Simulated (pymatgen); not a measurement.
# Replacing As by P in Ba₃AlAs₃: what the powder lines tell

Ba₃AlAs₃ (space group Cmce, No. 64), with a = 19.854 Å, b = 6.864 Å and c = 13.285 Å. Kinematic patterns for Co Kα radiation (1.7903 Å), with 20 %, 30 % and 50 % of the As atoms replaced at random by P. Each pattern is scaled to its strongest line.

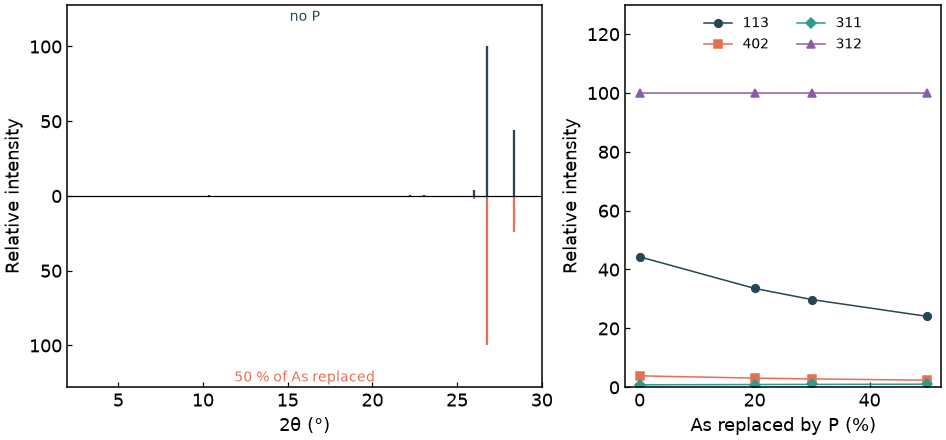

(113) at 28.33° changes most, from 44 % of the strongest line to 24 %. P has 15 electrons, As 33, so the site scatters X-rays less strongly, and lines in which it adds to or cancels the other atoms grow or fade. The cell was kept fixed, so the lines stay where they are; in a real solid solution the lattice constants would change too and shift them.

Unless a measurement is named, the values are calculated.

Measured cost of the runs behind these results (pymatgen, X-ray powder pattern, Ba3AlAs3): 4 runs, 2 s each, on 1 thread of Arm Neoverse N1, shared host.
